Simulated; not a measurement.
**C6H14S2: a spread of methods and bases**

How do the results and run time of C6H14S2 respond when the settings are drawn wide?

The runs use an electronic-structure code, Gaussian basis; the settings change from run to run.

## Step 1: The molecule

An earlier PBE0-D4 in a triple-zeta def2 set relaxation fixed the geometry.

SMILES `CCCSSCCC`, 22 atoms, charge 0, spin multiplicity 1.

Atoms are counted from 1 here; the program's logs count them from 0.

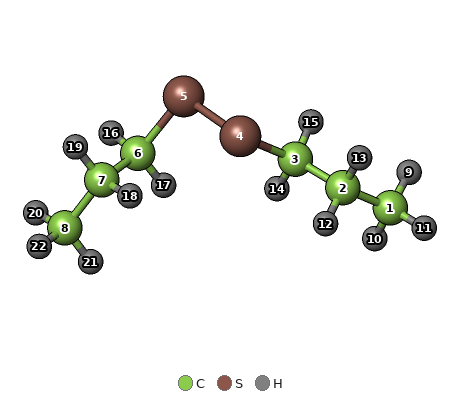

The geometry (carbon green, sulfur brown, hydrogen grey); atoms are numbered from 1 in the order of the file.

Geometry (Å):

```xyz
22
charge 0, multiplicity 1
C    -1.48415   -3.63852    0.77919
C    -1.85516   -2.26464    0.24516
C    -1.06588   -1.16191    0.92816
S    -1.56356    0.44409    0.24183
S    -0.48224    1.77095    1.32956
C     1.08797    1.88651    0.42947
C     0.97801    2.52121   -0.94155
C     2.31822    2.57369   -1.65647
H    -1.68030   -3.71118    1.85214
H    -0.42359   -3.85134    0.62046
H    -2.05906   -4.42236    0.28152
H    -1.67699   -2.22418   -0.83442
H    -2.92546   -2.08497    0.38904
H     0.00636   -1.30017    0.76938
H    -1.25626   -1.14924    2.00340
H     1.72307    2.48597    1.09169
H     1.53470    0.89021    0.37213
H     0.25941    1.94831   -1.53518
H     0.56271    3.52784   -0.83559
H     3.05052    3.15589   -1.09003
H     2.73107    1.57086   -1.79738
H     2.22064    3.03301   -2.64250
```

## Step 2: SPW92/aug-cc-pVTZ

Input file in.yaml:

```yaml
crystal:
  periodic: [false, false, false]
  atoms:
    - {symbol: C, position_ang: [-1.484147, -3.638524, 0.779189]}
    - {symbol: C, position_ang: [-1.855163, -2.264645, 0.245165]}
    - {symbol: C, position_ang: [-1.065885, -1.161906, 0.928163]}
    - {symbol: S, position_ang: [-1.563555, 0.444094, 0.241831]}
    - {symbol: S, position_ang: [-0.482244, 1.770950, 1.329562]}
    - {symbol: C, position_ang: [1.087973, 1.886508, 0.429471]}
    - {symbol: C, position_ang: [0.978005, 2.521206, -0.941551]}
    - {symbol: C, position_ang: [2.318220, 2.573693, -1.656471]}
    - {symbol: H, position_ang: [-1.680300, -3.711177, 1.852137]}
    - {symbol: H, position_ang: [-0.423593, -3.851345, 0.620456]}
    - {symbol: H, position_ang: [-2.059063, -4.422356, 0.281521]}
    - {symbol: H, position_ang: [-1.676986, -2.224179, -0.834423]}
    - {symbol: H, position_ang: [-2.925465, -2.084967, 0.389043]}
    - {symbol: H, position_ang: [0.006357, -1.300167, 0.769378]}
    - {symbol: H, position_ang: [-1.256261, -1.149241, 2.003396]}
    - {symbol: H, position_ang: [1.723069, 2.485970, 1.091691]}
    - {symbol: H, position_ang: [1.534703, 0.890211, 0.372134]}
    - {symbol: H, position_ang: [0.259407, 1.948309, -1.535182]}
    - {symbol: H, position_ang: [0.562712, 3.527838, -0.835594]}
    - {symbol: H, position_ang: [3.050518, 3.155891, -1.090025]}
    - {symbol: H, position_ang: [2.731071, 1.570864, -1.797381]}
    - {symbol: H, position_ang: [2.220637, 3.033006, -2.642500]}
basis:
  gaussian: {orbitals: aug-cc-pVTZ}
hamiltonian: {xc: {name: SPW92}}
```

Launch:

```sh
$ dft run in.yaml --threads 4 --pin off --events-out ev --progress --plain --max-ram 66560MiB --backend cuda --devices 0, --max-vram 37GiB
```

Log:

```text
Functional definition: SPW92
  name "SPW92"
  cite "Dirac, Proc. Camb. Phil. Soc. 26, 376 (1930) doi:10.1017/S0305004100016108"
  cite "Slater, Phys. Rev. 81, 385 (1951) doi:10.1103/PhysRev.81.385"
  cite "Perdew & Wang, Phys. Rev. B 45, 13244 (1992) doi:10.1103/PhysRevB.45.13244"
  exchange = slater_x
  correlation = pw_c
2752 factors; their error is unknown
mean field evaluation 1: about -27950.6338 eV, gradient 1.3e2 eV
mean field evaluation 2: about -27749.9542 eV, gradient 2.8e2 eV
mean field evaluation 4: about -27987.1138 eV, gradient 3.0e1 eV
mean field evaluation 8: about -27989.5638 eV, gradient 3.1e-1 eV
mean field evaluation 16: about -27989.4752 eV, gradient 3.5e-3 eV
mean field -27989.47520584 eV, -1028.5942418671 hartree, gradient 3.1e-5 eV, S^2 0.000000; 0 other end points of the search recorded, 0 dependent functions left out
reference -27989.47529726 eV, -1028.5942452264 hartree; 41, 41 occupied and 657, 657 virtual orbitals, 2752 factors
Total energy: -27989.47529726 eV, -1028.5942452264 hartree
```

It took 5.5 s on 1 × H100 (card shared with other runs) with 4 threads of AMD EPYC 7R13, shared host; peak host memory 1.2 GiB.

## Step 3: SVWN5/STO-3G

This run has charge -1, multiplicity 2.

in.yaml, as its differences from that of step 2:

```diff
@@ -26,3 +26,5 @@
 basis:
-  gaussian: {orbitals: aug-cc-pVTZ}
-hamiltonian: {xc: {name: SPW92}}
+  gaussian: {orbitals: STO-3G}
+total_charge: -1
+magnetization: {spin_polarized: true, initial_magnetization: 1}
+hamiltonian: {xc: {name: SVWN5}}
```

Launch:

```sh
$ dft run in.yaml --threads 4 --pin off --events-out ev --progress --plain --max-ram 66560MiB --backend cpu
```

Log:

```text
Functional definition: SVWN5
  name "SVWN5"
  cite "Dirac, Proc. Camb. Phil. Soc. 26, 376 (1930) doi:10.1017/S0305004100016108"
  cite "Slater, Phys. Rev. 81, 385 (1951) doi:10.1103/PhysRev.81.385"
  cite "Vosko, Wilk & Nusair, Can. J. Phys. 58, 1200 (1980) doi:10.1139/p80-159"
  exchange = slater_x
  correlation = vwn5_c
827 factors; integrals over basis functions are off by at most 4.9e-5 eV
mean field evaluation 1: about -27658.7310 eV, gradient 1.1e1 eV
mean field evaluation 2: about -27654.0839 eV, gradient 2.5e1 eV
mean field evaluation 4: about -27659.7714 eV, gradient 1.7e0 eV
mean field evaluation 8: about -27659.5926 eV, gradient 6.1e-2 eV
mean field evaluation 16: about -27659.5926 eV, gradient 2.4e-5 eV
mean field evaluation 32: about -27659.0286 eV, gradient 7.8e0 eV
mean field -27659.59262658 eV, -1016.4712806814 hartree, gradient 2.4e-5 eV, S^2 0.750324; 4 other end points of the search recorded, 0 dependent functions left out
reference -27659.59265929 eV, -1016.4712818837 hartree; 42, 41 occupied and 20, 21 virtual orbitals, 827 factors
Total energy: -27659.59265929 eV, -1016.4712818837 hartree
```

Run time: 1.9 s. Hardware: 4 threads of AMD EPYC 7R13, shared host.

⟨S²⟩ 0.750.

## Step 4: wB97X-V/cc-pVTZ

Options: charge +1, multiplicity 2, atoms shaken by 0.15 Å.

Input file in.yaml:

```yaml
crystal:
  periodic: [false, false, false]
  atoms:
    - {symbol: C, position_ang: [-1.367668, -3.704266, 0.907024]}
    - {symbol: C, position_ang: [-1.448706, -2.352124, 0.291894]}
    - {symbol: C, position_ang: [-1.108021, -1.077153, 0.835263]}
    - {symbol: S, position_ang: [-1.704491, 0.552329, 0.422840]}
    - {symbol: S, position_ang: [-0.515791, 1.747872, 1.358244]}
    - {symbol: C, position_ang: [1.178680, 1.740791, 0.624577]}
    - {symbol: C, position_ang: [1.019552, 2.517470, -0.752066]}
    - {symbol: C, position_ang: [2.397127, 2.504316, -1.694888]}
    - {symbol: H, position_ang: [-1.667653, -3.645299, 1.983007]}
    - {symbol: H, position_ang: [-0.539848, -3.866499, 0.467151]}
    - {symbol: H, position_ang: [-2.161660, -4.298127, 0.348604]}
    - {symbol: H, position_ang: [-1.908263, -2.211535, -0.740551]}
    - {symbol: H, position_ang: [-2.919911, -1.972459, 0.684467]}
    - {symbol: H, position_ang: [-0.324005, -1.465672, 0.867870]}
    - {symbol: H, position_ang: [-1.056666, -1.261505, 2.041552]}
    - {symbol: H, position_ang: [2.060163, 2.342903, 1.226072]}
    - {symbol: H, position_ang: [1.607104, 1.362341, 0.427245]}
    - {symbol: H, position_ang: [0.188750, 1.771506, -1.548308]}
    - {symbol: H, position_ang: [0.450746, 3.522077, -0.751349]}
    - {symbol: H, position_ang: [3.136420, 3.228067, -1.237540]}
    - {symbol: H, position_ang: [2.639260, 1.394023, -2.090241]}
    - {symbol: H, position_ang: [2.147381, 3.106226, -2.647262]}
basis:
  gaussian: {orbitals: cc-pVTZ}
total_charge: 1
magnetization: {spin_polarized: true, initial_magnetization: 1}
hamiltonian: {xc: {name: wB97X-V}}
output: {forces: true}
```

Launch:

```sh
$ dft run in.yaml --threads 4 --pin off --events-out ev --progress --plain --max-ram 66560MiB --backend cuda --devices 0, --max-vram 37GiB
```

Log, shortened:

```text
Functional definition: wB97X-V
  name "wB97X-V"
  cite "Mardirossian & Head-Gordon, Phys. Chem. Chem. Phys. 16, 9904 (2014) doi:10.1039/C3CP54374A"
  cite "Becke, J. Chem. Phys. 107, 8554 (1997) doi:10.1063/1.475007"
  cite "Vydrov & Van Voorhis, J. Chem. Phys. 133, 244103 (2010) doi:10.1063/1.3521275"
[...]
      + integral(e_c_pw_opposite_spin*poly(b97_u_opposite, cos0, cos1)) + vv10(b, c)
2392 factors; their error is unknown
617 factors; integrals over basis functions are off by at most 1.0e-5 eV
[...]
mean field -28089.01236999 eV, -1032.2521651808 hartree, gradient 6.1e-6 eV, S^2 0.771515; 2 other end points of the search recorded, 0 dependent functions left out
[...]
reference -28089.01236740 eV, -1032.2521650856 hartree; 41, 40 occupied and 403, 404 virtual orbitals, 2392 factors
Total energy: -28089.01236740 eV, -1032.2521650856 hartree
[...]
Atom 12 at    -2.919911    -1.972459     0.684467 Å, force     1.356088    -0.759941    -0.594547 eV/Å
Atom 13 at    -0.324005    -1.465672     0.867870 Å, force    15.332814    -3.882689     0.242084 eV/Å
Atom 14 at    -1.056666    -1.261505     2.041552 Å, force    -0.637401     1.104214    -1.885154 eV/Å
Atom 15 at     2.060163     2.342903     1.226072 Å, force    -3.127249    -0.479549    -0.283674 eV/Å
Atom 16 at     1.607104     1.362341     0.427245 Å, force    57.794361   -57.693032   -26.801345 eV/Å
Atom 17 at     0.188750     1.771506    -1.548308 Å, force     2.329024     2.088539     2.686533 eV/Å
Atom 18 at     0.450746     3.522077    -0.751349 Å, force     1.318885    -1.466751     0.332841 eV/Å
Atom 19 at     3.136420     3.228067    -1.237540 Å, force    -0.021521    -1.736134    -0.186099 eV/Å
Atom 20 at     2.639260     1.394023    -2.090241 Å, force     0.066153     2.745687     1.490886 eV/Å
Atom 21 at     2.147381     3.106226    -2.647262 Å, force    -0.000179    -1.130408     1.262970 eV/Å
Dipole moment:    -0.398737    -1.567205     0.161363 e Å
```

Wall time 16 s (1 × H100 (card shared with other runs) with 4 threads of AMD EPYC 7R13, shared host); peak host memory 1.3 GiB.

Largest force 85.948 eV/Å, ⟨S²⟩ 0.772.

## Step 5: wB97M-V/def2-SVP

Input file in.yaml:

```yaml
crystal:
  periodic: [false, false, false]
  atoms:
    - {symbol: C, position_ang: [-1.484147, -3.638524, 0.779189]}
    - {symbol: C, position_ang: [-1.855163, -2.264645, 0.245165]}
    - {symbol: C, position_ang: [-1.065885, -1.161906, 0.928163]}
    - {symbol: S, position_ang: [-1.563555, 0.444094, 0.241831]}
    - {symbol: S, position_ang: [-0.482244, 1.770950, 1.329562]}
    - {symbol: C, position_ang: [1.087973, 1.886508, 0.429471]}
    - {symbol: C, position_ang: [0.978005, 2.521206, -0.941551]}
    - {symbol: C, position_ang: [2.318220, 2.573693, -1.656471]}
    - {symbol: H, position_ang: [-1.680300, -3.711177, 1.852137]}
    - {symbol: H, position_ang: [-0.423593, -3.851345, 0.620456]}
    - {symbol: H, position_ang: [-2.059063, -4.422356, 0.281521]}
    - {symbol: H, position_ang: [-1.676986, -2.224179, -0.834423]}
    - {symbol: H, position_ang: [-2.925465, -2.084967, 0.389043]}
    - {symbol: H, position_ang: [0.006357, -1.300167, 0.769378]}
    - {symbol: H, position_ang: [-1.256261, -1.149241, 2.003396]}
    - {symbol: H, position_ang: [1.723069, 2.485970, 1.091691]}
    - {symbol: H, position_ang: [1.534703, 0.890211, 0.372134]}
    - {symbol: H, position_ang: [0.259407, 1.948309, -1.535182]}
    - {symbol: H, position_ang: [0.562712, 3.527838, -0.835594]}
    - {symbol: H, position_ang: [3.050518, 3.155891, -1.090025]}
    - {symbol: H, position_ang: [2.731071, 1.570864, -1.797381]}
    - {symbol: H, position_ang: [2.220637, 3.033006, -2.642500]}
basis:
  gaussian: {orbitals: def2-SVP}
hamiltonian: {xc: {name: wB97M-V}}
output: {forces: true}
```

Launch:

```sh
$ dft run in.yaml --threads 4 --pin off --events-out ev --progress --plain --max-ram 66560MiB --backend cpu
```

Log, shortened:

```text
Functional definition: wB97M-V
  name "wB97M-V"
  cite "Mardirossian & Head-Gordon, J. Chem. Phys. 144, 214110 (2016) doi:10.1063/1.4952647"
  cite "Becke, J. Chem. Phys. 107, 8554 (1997) doi:10.1063/1.475007"
  cite "Vydrov & Van Voorhis, J. Chem. Phys. 133, 244103 (2010) doi:10.1063/1.3521275"
  # Of w^i u^j: cxij and so on, Table III.
[...]
  gx(w, u) = 1 - cx + cx01*u + cx10*w
  gss(w, u) = css00 + css04*u^4 + css10*w + css20*w^2 + css43*w^4*u^3
  gos(w, u) = cos00 + cos10*w + (cos20 + cos21*u)*w^2 + (cos60 + cos61*u)*w^6
[...]
      + integral(e_c_pw_mod_opposite_spin*gos(b97_w_opposite, b97_u_opposite)) + vv10(b, c)
1917 factors; integrals over basis functions are off by at most 1.5e-3 eV
562 factors; integrals over basis functions are off by at most 7.6e-6 eV
[...]
Atom 12 at    -2.925465    -2.084967     0.389043 Å, force    -0.248746     0.057642     0.022461 eV/Å
Atom 13 at     0.006357    -1.300167     0.769378 Å, force     0.283244    -0.061640    -0.007145 eV/Å
Atom 14 at    -1.256261    -1.149241     2.003396 Å, force    -0.020614    -0.020296     0.286465 eV/Å
Atom 15 at     1.723069     2.485970     1.091691 Å, force     0.152602     0.109586     0.142865 eV/Å
Atom 16 at     1.534703     0.890211     0.372134 Å, force     0.148541    -0.246643    -0.018174 eV/Å
Atom 17 at     0.259407     1.948309    -1.535182 Å, force    -0.188148    -0.138440    -0.133289 eV/Å
Atom 18 at     0.562712     3.527838    -0.835594 Å, force    -0.119774     0.231459     0.029939 eV/Å
Atom 19 at     3.050518     3.155891    -1.090025 Å, force     0.176801     0.133279     0.124665 eV/Å
Atom 20 at     2.731071     1.570864    -1.797381 Å, force     0.105941    -0.228663    -0.037644 eV/Å
Atom 21 at     2.220637     3.033006    -2.642500 Å, force    -0.001249     0.102753    -0.228813 eV/Å
Dipole moment:     0.305870    -0.282131    -0.068860 e Å
```

Wall time 17 s (4 threads of AMD EPYC 7R13, shared host).

Largest force 0.747 eV/Å, dipole 2.03 D.

## Step 6: BLYP/pcseg-2

Options: atoms shaken by 0.03 Å, D3(BJ) dispersion, relativity set to none.

Input file in.yaml:

```yaml
crystal:
  periodic: [false, false, false]
  atoms:
    - {symbol: C, position_ang: [-1.426288, -3.618219, 0.817560]}
    - {symbol: C, position_ang: [-1.863720, -2.292878, 0.220876]}
    - {symbol: C, position_ang: [-1.036668, -1.164110, 0.893679]}
    - {symbol: S, position_ang: [-1.542716, 0.460951, 0.273463]}
    - {symbol: S, position_ang: [-0.467530, 1.729861, 1.380487]}
    - {symbol: C, position_ang: [1.082399, 1.842670, 0.446089]}
    - {symbol: C, position_ang: [0.918298, 2.558837, -0.889444]}
    - {symbol: C, position_ang: [2.341478, 2.606941, -1.675337]}
    - {symbol: H, position_ang: [-1.682537, -3.690284, 1.871384]}
    - {symbol: H, position_ang: [-0.441977, -3.872219, 0.617269]}
    - {symbol: H, position_ang: [-2.033962, -4.485436, 0.251312]}
    - {symbol: H, position_ang: [-1.652135, -2.234783, -0.831255]}
    - {symbol: H, position_ang: [-2.927196, -2.098800, 0.356392]}
    - {symbol: H, position_ang: [-0.045624, -1.271236, 0.787154]}
    - {symbol: H, position_ang: [-1.294304, -1.162139, 1.972921]}
    - {symbol: H, position_ang: [1.748307, 2.517664, 1.096152]}
    - {symbol: H, position_ang: [1.501587, 0.938337, 0.404620]}
    - {symbol: H, position_ang: [0.238302, 1.965506, -1.531061]}
    - {symbol: H, position_ang: [0.521835, 3.498046, -0.857818]}
    - {symbol: H, position_ang: [3.063674, 3.166420, -1.067915]}
    - {symbol: H, position_ang: [2.766426, 1.504885, -1.782727]}
    - {symbol: H, position_ang: [2.207506, 3.022741, -2.663198]}
basis:
  gaussian: {orbitals: pcseg-2}
hamiltonian: {xc: {name: BLYP}, dispersion: d3bj, pseudopotentials: {relativity: none}}
```

Launch:

```sh
$ dft run in.yaml --threads 4 --pin off --events-out ev --progress --plain --max-ram 66560MiB --backend cuda --devices 0, --max-vram 37GiB
```

Log:

```text
Functional definition: BLYP
  name "BLYP"
  cite "Becke, Phys. Rev. A 38, 3098 (1988) doi:10.1103/PhysRevA.38.3098"
  cite "Lee, Yang & Parr, Phys. Rev. B 37, 785 (1988) doi:10.1103/PhysRevB.37.785"
  parameter beta = 0.0042
  parameter a = 0.04918
  parameter b = 0.132
  parameter c = 0.2533
  parameter d = 0.349
  exchange = b88_x(beta = beta)
  correlation = lyp_c(a = a, b = b, c = c, d = d)
2188 factors; their error is unknown
mean field evaluation 1: about -28085.3739 eV, gradient 1.2e2 eV
mean field evaluation 2: about -27944.0127 eV, gradient 2.4e2 eV
mean field evaluation 4: about -28118.8874 eV, gradient 2.5e1 eV
mean field evaluation 8: about -28120.5734 eV, gradient 2.1e-1 eV
mean field evaluation 16: about -28120.4596 eV, gradient 7.9e-4 eV
mean field -28120.45960619 eV, -1033.4078297953 hartree, gradient 3.8e-5 eV, S^2 0.000000; 0 other end points of the search recorded, 0 dependent functions left out
reference -28120.46015830 eV, -1033.4078500849 hartree; 41, 41 occupied and 403, 403 virtual orbitals, 2188 factors
Total energy: -28121.65885188 eV, -1033.4519012617 hartree
```

Wall time 7 s (1 × H100 (card shared with other runs) with 4 threads of AMD EPYC 7R13, shared host).

## Step 7: PBE/STO-3G

Set apart from the defaults: atoms shaken by 0.08 Å, D3(BJ) with three-body dispersion, high accuracy, the search for lower states set to full.

Input file in.yaml:

```yaml
crystal:
  periodic: [false, false, false]
  atoms:
    - {symbol: C, position_ang: [-1.582991, -3.740615, 0.807181]}
    - {symbol: C, position_ang: [-1.928184, -2.195859, 0.150493]}
    - {symbol: C, position_ang: [-0.941327, -1.105257, 0.931879]}
    - {symbol: S, position_ang: [-1.661997, 0.592687, 0.299559]}
    - {symbol: S, position_ang: [-0.608262, 1.633830, 1.263717]}
    - {symbol: C, position_ang: [0.924303, 1.817007, 0.479399]}
    - {symbol: C, position_ang: [0.823404, 2.519560, -0.890060]}
    - {symbol: C, position_ang: [2.203651, 2.498058, -1.550729]}
    - {symbol: H, position_ang: [-1.762652, -3.712872, 1.854947]}
    - {symbol: H, position_ang: [-0.356519, -3.800423, 0.672403]}
    - {symbol: H, position_ang: [-1.984406, -4.434654, 0.311632]}
    - {symbol: H, position_ang: [-1.621364, -2.247588, -0.889313]}
    - {symbol: H, position_ang: [-3.056490, -2.063072, 0.445737]}
    - {symbol: H, position_ang: [0.126988, -1.205625, 0.680775]}
    - {symbol: H, position_ang: [-1.406992, -1.110084, 1.959984]}
    - {symbol: H, position_ang: [1.922014, 2.449059, 1.076263]}
    - {symbol: H, position_ang: [1.437454, 0.929264, 0.524631]}
    - {symbol: H, position_ang: [0.268604, 2.093449, -1.500776]}
    - {symbol: H, position_ang: [0.515741, 3.520199, -0.638092]}
    - {symbol: H, position_ang: [3.034708, 3.211083, -0.998696]}
    - {symbol: H, position_ang: [2.721823, 1.604621, -1.761880]}
    - {symbol: H, position_ang: [2.118034, 2.997079, -2.614638]}
basis:
  gaussian: {orbitals: STO-3G}
hamiltonian: {xc: {name: PBE}, dispersion: d3bjatm}
accuracy: high
scf: {lower_state_search: full}
```

Launch:

```sh
$ dft run in.yaml --threads 4 --pin off --events-out ev --progress --plain --max-ram 66560MiB --backend cpu
```

Log:

```text
Functional definition: PBE
  name "PBE"
  cite "Perdew, Burke & Ernzerhof, Phys. Rev. Lett. 77, 3865 (1996) doi:10.1103/PhysRevLett.77.3865"
  parent pbe
  parameter kappa = 0.804
  parameter beta = 0.06672455060314922
  exchange = pbe_x(kappa = kappa, mu = beta*pi^2/3)
  correlation = pbe_c(beta = beta)
1373 factors; integrals over basis functions are off by at most 3.0e-8 eV
mean field evaluation 1: about -27779.1714 eV, gradient 9.0e0 eV
mean field evaluation 2: about -27778.9119 eV, gradient 9.0e0 eV
mean field evaluation 4: about -27779.2022 eV, gradient 4.1e0 eV
mean field evaluation 8: about -27779.2546 eV, gradient 6.0e-2 eV
mean field evaluation 16: about -27779.2546 eV, gradient 4.6e-6 eV
mean field -27779.25464560 eV, -1020.8687787708 hartree, gradient 3.2e-8 eV, S^2 0.000000; 0 other end points of the search recorded, 0 dependent functions left out
reference -27779.25464942 eV, -1020.8687789111 hartree; 41, 41 occupied and 21, 21 virtual orbitals, 1373 factors
Total energy: -27779.83137059 eV, -1020.8899730230 hartree
```

Wall time 2.7 s (4 threads of AMD EPYC 7R13, shared host).

(Part 1 of 2 ends here.)
